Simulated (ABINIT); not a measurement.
# CaF2 (Fluorite): G0W0 in ABINIT against the plane-wave cutoff, part 2 of 2

Wanted: the cheapest plane-wave cutoff that holds the gap of CaF2 (Fluorite).

ABINIT 10.8.3; PBE and many-body steps on it, plane waves. Known limits of the many-body steps: not at the basis limit; coarse k mesh.

So far. Step 5 (Empty states on the mesh, 4×4×4 mesh, 84 bands): On this mesh the gap is 7.331 eV. Step 6 (Screening, 4×4×4 mesh, 78 bands, screening to 163.3 eV): Local fields lower ε∞ by 8 %. On a Γ-centred mesh this coarse the value itself is usually too large, while a short band sum pulls it down.

## (8) Screening, 4×4×4 mesh, 78 bands, screening to 163.3 eV

This step: RPA screening on PBE, plane waves, norm-conserving pseudopotentials.

run.abi

```
acell 3*1.0 Angstrom
rprim 
  0.000000000000 2.731000000000 2.731000000000
  2.731000000000 0.000000000000 2.731000000000
  2.731000000000 2.731000000000 -0.000000000000
ntypat 2
znucl 20 9
natom 3
typat 1 2 2
xred 
  0.000000000000 0.000000000000 0.000000000000
  0.250000000000 0.250000000000 0.250000000000
  0.750000000000 0.750000000000 0.750000000000
pp_dirpath "pseudos"
pseudos "Ca.upf, F.upf"
ecut 29
ngkpt 4 4 4
nshiftk 1
shiftk 0 0 0
kptopt 1
chksymbreak 0
istwfk *1
occopt 1
irdwfk 1
optdriver 3
nband 78
ecuteps 6
inclvkb 2
awtr 1
symchi 1
indata_prefix "in"
outdata_prefix "out"
tmpdata_prefix "tmp"
```

On the command line:

```
$ OMP_NUM_THREADS=1 mpirun -n 8 abinit run.abi > log
```

Numbers of over 12 decimals in the logs are rounded to 6 here.

The log of the run:

```text
.Version 10.8.3 of ABINIT. v10.8.2 released Aug 2026.

 Symmetries : space group Fm -3 m (#225); Bravais cF (face-center cubic)
[... echo of the input left out ...]
== DATASET  1 ==================================================================
-   mpi_nproc: 8, omp_nthreads: 1 (-1 if OMP is not activated)

--- !DatasetInfo
iteration_state: {dtset: 1, }
dimensions: {natom: 3, nkpt: 8, mband: 78, nsppol: 1, nspinor: 1, nspden: 1, mpw: 2085, }
cutoff_energies: {ecut:  29.0, pawecutdg:  -1.0, }
electrons: {nelect:   2.40000000E+01, charge:   0.00000000E+00, occopt:   1.00000000E+00, tsmear:   1.00000000E-02, }

 SCREENING: Calculation of the susceptibility and dielectric matrices

 Based on a program developped by R.W. Godby, V. Olevano, G. Onida, and L. Reining.
 Incorporated in ABINIT by V. Olevano, G.-M. Rignanese, and M. Torrent.
.Using double precision arithmetic ; gwpc =  8

[... cell and pseudopotentials left out ...]
--------------------------------------------------------------------------------

 ==== K-mesh for the wavefunctions ====
 Number of points in the irreducible wedge :     8
[... list of points left out ...]
 Together with 48 symmetry operations and time-reversal symmetry
 yields    64 points in the full Brillouin Zone.

 ==== Q-mesh for the screening function ====
 Number of points in the irreducible wedge :     8
[... list of points left out ...]
 Together with 48 symmetry operations and time-reversal symmetry
 yields    64 points in the full Brillouin Zone.

 setmesh: FFT mesh size selected  =    25x   25x   25
          total number of points  =        15625

 vcoul_init : cutoff-mode = AUXILIARY_FUNCTION
 q-points for optical limit:   1
     1)      0.000010    0.000020    0.000030

- screening: taking advantage of time-reversal symmetry
- Maximum band index for partially occupied states nbvw = 12
- Remaining bands to be divided among processors   nbcw = 66
- Number of bands treated by each node ~8

 Number of electrons calculated from density =   24.0000; Expected =   24.0000
 average of density, n =  0.087301
 r_s =    1.3984
 omega_plasma =   28.5013 [eV]

 calculating chi0 at frequencies [eV] :
  1    0.000000E+00    0.000000E+00
  2    0.000000E+00    2.850135E+01

--------------------------------------------------------------------------------
  q-point number  1        q = ( 0.000000, 0.000000, 0.000000) [r.l.u.]
--------------------------------------------------------------------------------
[... chi0 elements left out ...]
 For q-point:  0.000010 0.000020 0.000030
  dielectric constant =   2.1776
  dielectric constant without local fields =   2.3559

  Average fulfillment of the sum rule on Im[epsilon] for q-point    1 :     54.12  [%]
[... wings left out ...]
  q-point number  2        q = ( 0.250000, 0.000000, 0.000000) [r.l.u.]
--------------------------------------------------------------------------------
[... chi0 elements left out ...]
  Average fulfillment of the sum rule on Im[epsilon] for q-point    2 :     66.39  [%]

 [... 6 further q-points ...]
```

Elapsed: 6.1 s, on 8 MPI ranks of Arm Neoverse V2, shared host; peak memory 0.94 GiB.

Numbers from this step:

```yaml
eps_infinity_with_local_fields_on_this_mesh_along_the_program_s_q_direction: 2.178
the_same_without_local_fields: 2.356
plasma_frequency: 28.50 eV
plane_waves_in_the_screening_matrix: 181
```

## (9) 29 Ha

The self-energy is evaluated for the states that the input lists, and the levels follow from it, in one-shot runs by the linearised quasiparticle equation.

This step: G0W0 on PBE, plane waves, norm-conserving pseudopotentials.

Changes to run.abi since step 8:

```diff
@@ -24,8 +24,17 @@
 irdwfk 1
-optdriver 3
+optdriver 4
 nband 78
+gwcalctyp 0
+ecutsigx 29
+symsigma 1
+nkptgw 2
+kptgw 
+  0.5000000000 0.5000000000 0.0000000000
+  0.0000000000 0.0000000000 0.0000000000
+bdgw 
+  10 14
+  10 15
 ecuteps 6
-inclvkb 2
-awtr 1
-symchi 1
+irdscr 1
+ppmodel 1
 indata_prefix "in"
```

The log of the run:

```text
.Version 10.8.3 of ABINIT. v10.8.2 released Aug 2026.

 Symmetries : space group Fm -3 m (#225); Bravais cF (face-center cubic)
[... echo of the input left out ...]
== DATASET  1 ==================================================================
-   mpi_nproc: 8, omp_nthreads: 1 (-1 if OMP is not activated)

--- !DatasetInfo
iteration_state: {dtset: 1, }
dimensions: {natom: 3, nkpt: 8, mband: 78, nsppol: 1, nspinor: 1, nspden: 1, mpw: 2085, }
cutoff_energies: {ecut:  29.0, pawecutdg:  -1.0, }
electrons: {nelect:   2.40000000E+01, charge:   0.00000000E+00, occopt:   1.00000000E+00, tsmear:   1.00000000E-02, }

 SIGMA: Calculation of the GW corrections

 Based on a program developped by R.W. Godby, V. Olevano, G. Onida, and L. Reining.
 Incorporated in ABINIT by V. Olevano, G.-M. Rignanese, and M. Torrent.
.Using double precision arithmetic ; gwpc =  8

[... cell and pseudopotentials left out ...]
--------------------------------------------------------------------------------

 ==== K-mesh for the wavefunctions ====
 Number of points in the irreducible wedge :     8
[... list of points left out ...]
 Together with 48 symmetry operations and time-reversal symmetry
 yields    64 points in the full Brillouin Zone.

 ==== Q-mesh for screening function ====
 Number of points in the irreducible wedge :     8
[... list of points left out ...]
 Together with 48 symmetry operations and time-reversal symmetry
 yields    64 points in the full Brillouin Zone.

 vcoul_init : cutoff-mode = AUXILIARY_FUNCTION
 q-points for optical limit:   1
     1)      0.000010    0.000020    0.000030
 setmesh: FFT mesh size selected  =    36x   36x   36
          total number of points  =        46656

 Number of electrons calculated from density =   24.0000; Expected =   24.0000
[...]
number of omega for Sigma on real axis              0
 max omega for Sigma on real axis  [eV]           0.00
 zcut for avoiding poles [eV]                     0.10

 EPSILON^-1 parameters (SCR file):
 dimension of the eps^-1 matrix on file            181
 dimension of the eps^-1 matrix used               181
 number of plane-waves for wavefunctions          2085
 number of bands                                    78
 number of q-points in IBZ                           8
 number of frequencies                               2
 number of real frequencies                          1
 number of imag frequencies                          1

 matrix elements of self-energy operator (all in [eV])

 Perturbative Calculation

--- !SelfEnergy_ee
iteration_state: {dtset: 1, }
kpoint     : [   0.500,    0.500,    0.000, ]
spin       : 1
KS_gap     :    8.159
QP_gap     :   12.536
Delta_QP_KS:    4.377
data: !SigmaeeData |
     Band     E0 <VxcDFT>   SigX SigC(E0)      Z dSigC/dE  Sig(E)    E-E0       E
       10   0.847 -22.556 -30.013   5.098   0.818  -0.222 -24.486  -1.930  -1.084
       11   0.847 -22.556 -30.013   5.098   0.818  -0.222 -24.486  -1.930  -1.084
       12   1.199 -23.168 -30.651   5.190   0.818  -0.223 -25.042  -1.874  -0.675
[...]
--- !SelfEnergy_ee
iteration_state: {dtset: 1, }
kpoint     : [   0.000,    0.000,    0.000, ]
spin       : 1
KS_gap     :    7.581
QP_gap     :   10.541
Delta_QP_KS:    2.959
data: !SigmaeeData |
     Band     E0 <VxcDFT>   SigX SigC(E0)      Z dSigC/dE  Sig(E)    E-E0       E
[...]
14  10.402 -14.762  -7.256  -3.676   0.876  -0.141 -11.405   3.357  13.760
       15  10.402 -14.762  -7.256  -3.676   0.876  -0.141 -11.405   3.357  13.760

== END DATASET(S) ==============================================================
================================================================================

 -outvars: echo values of variables after computation  --------
           etotal      0.0000000000E+00
            nband          78
             nkpt           8
          spgroup         225
 [... the other variables as echoed above ...]

 Calculation completed.
```

Run time: 3.4 s. Hardware: 8 MPI ranks; peak memory 0.94 GiB.

Numbers from this step:

```
G0W0 gap on the points computed              : 10.22 eV
starting gap on the mesh                     : 7.330 eV
k of the valence top                         : 0.5, 0.5, 0
k of the conduction bottom                   : 0, 0, 0
Z at the valence top                         : 0.818
Z at the conduction bottom                   : 0.892
least direct G0W0 gap on the computed points : 10.54 eV
```

The gap on the mesh goes from 7.33 eV to 10.22 eV, a correction of +2.89 eV.

## (10) Screening, 4×4×4 mesh, 78 bands, screening to 163.3 eV

This step: RPA screening on PBE, plane waves, norm-conserving pseudopotentials.

Changes to run.abi since step 9:

```diff
@@ -15,3 +15,3 @@
 pseudos "Ca.upf, F.upf"
-ecut 29
+ecut 36
 ngkpt 4 4 4
@@ -24,17 +24,8 @@
 irdwfk 1
-optdriver 4
+optdriver 3
 nband 78
-gwcalctyp 0
-ecutsigx 29
-symsigma 1
-nkptgw 2
-kptgw 
-  0.5000000000 0.5000000000 0.0000000000
-  0.0000000000 0.0000000000 0.0000000000
-bdgw 
-  10 14
-  10 15
 ecuteps 6
-irdscr 1
-ppmodel 1
+inclvkb 2
+awtr 1
+symchi 1
 indata_prefix "in"
```

The log of the run:

```text
.Version 10.8.3 of ABINIT. v10.8.2 released Aug 2026.

 Symmetries : space group Fm -3 m (#225); Bravais cF (face-center cubic)
[... echo of the input left out ...]
== DATASET  1 ==================================================================
-   mpi_nproc: 8, omp_nthreads: 1 (-1 if OMP is not activated)

--- !DatasetInfo
iteration_state: {dtset: 1, }
dimensions: {natom: 3, nkpt: 8, mband: 78, nsppol: 1, nspinor: 1, nspden: 1, mpw: 2874, }
cutoff_energies: {ecut:  36.0, pawecutdg:  -1.0, }
[...]
--------------------------------------------------------------------------------
[... chi0 elements left out ...]
 For q-point:  0.000010 0.000020 0.000030
  dielectric constant =   2.1772
  dielectric constant without local fields =   2.3551

  Average fulfillment of the sum rule on Im[epsilon] for q-point    1 :     54.08  [%]
[... wings left out ...]
  q-point number  2        q = ( 0.250000, 0.000000, 0.000000) [r.l.u.]
--------------------------------------------------------------------------------
[... chi0 elements left out ...]
  Average fulfillment of the sum rule on Im[epsilon] for q-point    2 :     66.34  [%]

 [... 6 further q-points ...]
```

Run time: 8.1 s. Hardware: 8 MPI ranks; peak memory 1.1 GiB; 64 s of CPU time.

Numbers from this step:

- ε∞ with local fields, on this mesh, along the program's q direction: 2.177
- the same without local fields: 2.355
- plasma frequency: 28.50 eV
- plane waves in the screening matrix: 181

## (11) 36 Ha

This step: G0W0 on PBE, plane waves, norm-conserving pseudopotentials.

Changes to run.abi since step 10:

```diff
@@ -24,8 +24,17 @@
 irdwfk 1
-optdriver 3
+optdriver 4
 nband 78
+gwcalctyp 0
+ecutsigx 36
+symsigma 1
+nkptgw 2
+kptgw 
+  0.5000000000 0.5000000000 0.0000000000
+  0.0000000000 0.0000000000 0.0000000000
+bdgw 
+  10 14
+  10 15
 ecuteps 6
-inclvkb 2
-awtr 1
-symchi 1
+irdscr 1
+ppmodel 1
 indata_prefix "in"
```

The log of the run:

```text
.Version 10.8.3 of ABINIT. v10.8.2 released Aug 2026.

 Symmetries : space group Fm -3 m (#225); Bravais cF (face-center cubic)
[... echo of the input left out ...]
== DATASET  1 ==================================================================
-   mpi_nproc: 8, omp_nthreads: 1 (-1 if OMP is not activated)

--- !DatasetInfo
iteration_state: {dtset: 1, }
dimensions: {natom: 3, nkpt: 8, mband: 78, nsppol: 1, nspinor: 1, nspden: 1, mpw: 2874, }
cutoff_energies: {ecut:  36.0, pawecutdg:  -1.0, }
[...]
Band     E0 <VxcDFT>   SigX SigC(E0)      Z dSigC/dE  Sig(E)    E-E0       E
[...]
14  10.399 -14.763  -7.258  -3.676   0.876  -0.141 -11.408   3.355  13.755
       15  10.399 -14.763  -7.258  -3.676   0.876  -0.141 -11.408   3.355  13.755

== END DATASET(S) ==============================================================
================================================================================

 -outvars: echo values of variables after computation  --------
           etotal      0.0000000000E+00
            nband          78
             nkpt           8
          spgroup         225
 [... the other variables as echoed above ...]

 Calculation completed.
```

Wall time 3.7 s (8 MPI ranks); peak memory 1.1 GiB.

Numbers from this step:

```
G0W0 gap on the points computed              : 10.23 eV
starting gap on the mesh                     : 7.332 eV
k of the valence top                         : 0.5, 0.5, 0
k of the conduction bottom                   : 0, 0, 0
least direct G0W0 gap on the computed points : 10.55 eV
```

Against the run before, the gap moves by +0.014 eV.

## (12) Screening, 4×4×4 mesh, 78 bands, screening to 163.3 eV

This step: RPA screening on PBE, plane waves, norm-conserving pseudopotentials.

Changes to run.abi since step 11:

```diff
@@ -15,3 +15,3 @@
 pseudos "Ca.upf, F.upf"
-ecut 36
+ecut 45
 ngkpt 4 4 4
@@ -24,17 +24,8 @@
 irdwfk 1
-optdriver 4
+optdriver 3
 nband 78
-gwcalctyp 0
-ecutsigx 36
-symsigma 1
-nkptgw 2
-kptgw 
-  0.5000000000 0.5000000000 0.0000000000
-  0.0000000000 0.0000000000 0.0000000000
-bdgw 
-  10 14
-  10 15
 ecuteps 6
-irdscr 1
-ppmodel 1
+inclvkb 2
+awtr 1
+symchi 1
 indata_prefix "in"
```

The log of the run:

```text
.Version 10.8.3 of ABINIT. v10.8.2 released Aug 2026.

 Symmetries : space group Fm -3 m (#225); Bravais cF (face-center cubic)
[... echo of the input left out ...]
== DATASET  1 ==================================================================
-   mpi_nproc: 8, omp_nthreads: 1 (-1 if OMP is not activated)

--- !DatasetInfo
iteration_state: {dtset: 1, }
dimensions: {natom: 3, nkpt: 8, mband: 78, nsppol: 1, nspinor: 1, nspden: 1, mpw: 3996, }
cutoff_energies: {ecut:  45.0, pawecutdg:  -1.0, }
[...]
--------------------------------------------------------------------------------
[... chi0 elements left out ...]
 For q-point:  0.000010 0.000020 0.000030
  dielectric constant =   2.1772
  dielectric constant without local fields =   2.3552

  Average fulfillment of the sum rule on Im[epsilon] for q-point    1 :     54.08  [%]
[... wings left out ...]
  q-point number  2        q = ( 0.250000, 0.000000, 0.000000) [r.l.u.]
--------------------------------------------------------------------------------
[... chi0 elements left out ...]
  Average fulfillment of the sum rule on Im[epsilon] for q-point    2 :     66.34  [%]

 [... 6 further q-points ...]
```

It took 9.8 s on 8 MPI ranks; peak memory 1.4 GiB; 78 s of CPU time.

Numbers from this step:

| Quantity | Value |
| --- | --- |
| ε∞ with local fields, on this mesh, along the program's q direction | 2.177 |
| the same without local fields | 2.355 |
| plasma frequency | 28.50 eV |
| plane waves in the screening matrix | 181 |

## (13) 45 Ha

This step: G0W0 on PBE, plane waves, norm-conserving pseudopotentials.

Changes to run.abi since step 12:

```diff
@@ -24,8 +24,17 @@
 irdwfk 1
-optdriver 3
+optdriver 4
 nband 78
+gwcalctyp 0
+ecutsigx 45
+symsigma 1
+nkptgw 2
+kptgw 
+  0.5000000000 0.5000000000 0.0000000000
+  0.0000000000 0.0000000000 0.0000000000
+bdgw 
+  10 14
+  10 15
 ecuteps 6
-inclvkb 2
-awtr 1
-symchi 1
+irdscr 1
+ppmodel 1
 indata_prefix "in"
```

The log of the run:

```text
.Version 10.8.3 of ABINIT. v10.8.2 released Aug 2026.

 Symmetries : space group Fm -3 m (#225); Bravais cF (face-center cubic)
[... echo of the input left out ...]
== DATASET  1 ==================================================================
-   mpi_nproc: 8, omp_nthreads: 1 (-1 if OMP is not activated)

--- !DatasetInfo
iteration_state: {dtset: 1, }
dimensions: {natom: 3, nkpt: 8, mband: 78, nsppol: 1, nspinor: 1, nspden: 1, mpw: 3996, }
cutoff_energies: {ecut:  45.0, pawecutdg:  -1.0, }
[...]
Band     E0 <VxcDFT>   SigX SigC(E0)      Z dSigC/dE  Sig(E)    E-E0       E
[...]
14  10.399 -14.763  -7.258  -3.676   0.876  -0.141 -11.408   3.355  13.754
       15  10.399 -14.763  -7.258  -3.676   0.876  -0.141 -11.408   3.355  13.754

== END DATASET(S) ==============================================================
================================================================================

 -outvars: echo values of variables after computation  --------
           etotal      0.0000000000E+00
            nband          78
             nkpt           8
          spgroup         225
 [... the other variables as echoed above ...]

 Calculation completed.
```

The job ended after 4.2 s (8 MPI ranks; peak memory 1.4 GiB).

Numbers from this step:

```
G0W0 gap on the points computed              : 10.24 eV
starting gap on the mesh                     : 7.331 eV
k of the valence top                         : 0.5, 0.5, 0
k of the conduction bottom                   : 0, 0, 0
least direct G0W0 gap on the computed points : 10.56 eV
```

Against the run before, the gap moves by +0.006 eV.

## (14) The runs together

Times are wall times on 8 MPI ranks of Arm Neoverse V2, shared host, good to a factor of about two. A run's time includes the screening step that it read.

```csv
run,mesh,bands,screening cutoff (eV),DFT gap (eV),gap on the mesh (eV),direct (eV),ε∞ used,time
22 Ha,4×4×4,78,163.3,7.303,10.147,10.460,2.19,9.8 s
29 Ha,4×4×4,78,163.3,7.330,10.216,10.541,2.18,9.5 s
36 Ha,4×4×4,78,163.3,7.332,10.230,10.555,2.18,12 s
45 Ha,4×4×4,78,163.3,7.331,10.236,10.562,2.18,14 s
```

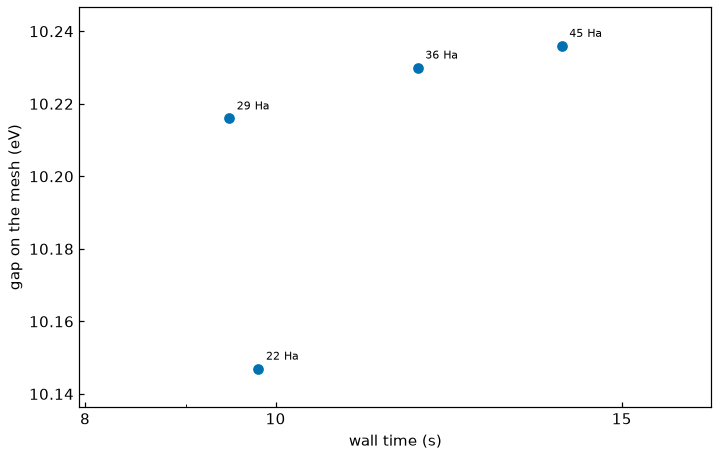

Result against wall time.

## (15) Summary of results

| Property | Result |
| --- | --- |
| 22 Ha | 10.147 eV |
| 29 Ha | 10.216 eV |
| 36 Ha | 10.230 eV |
| 45 Ha | 10.236 eV |
| known limits | not at the basis limit; coarse k mesh |

The setting moved: plane-wave cutoff. From 22 Ha to 45 Ha the gap moves by +0.09 eV. It holds to 0.03 eV from 29 Ha on. Bands and screening cutoff are coupled, so a series along one setting does not show full convergence. Bands and cutoff are finite, so the gap is not at the basis limit. The miss can reach some tenths of an eV and take either sign; the mesh is an error of its own. In the G0W0 runs levels were corrected at 2 k points alone, so a gap called «on the mesh» is the least over those, and an edge elsewhere would be missed. The 4×4×4 mesh is coarse for this cell, which bears on the long-range parts of exchange and screening.

[Paths, hosts, dates, memory and timing lines, banners, echoed tables and standing remarks are left out of the program output.]

[Logs are printed without paths, hosts, clocks, repeated set-up lines and the standing remarks that a program may print on its own settings, such as how far it seeks lower states.]

[Runs of the session that timed out or met a known fault of the program may be left out.]

[Hosts, paths, dates, database ids (printed as entryN), source tags and the programs' standing remarks are cut or masked in the printed files.]

[G0W0 gaps are taken among the corrected bands and points alone; a level outside them can change the order at an edge.]

[Where the unnamed code stands beside ABINIT at settings called matched, ABINIT's density can come from a denser mesh and the files from another edition; pairs whose starting gaps differed by over 0.03 eV were left out, so agreement reads better than it is.]
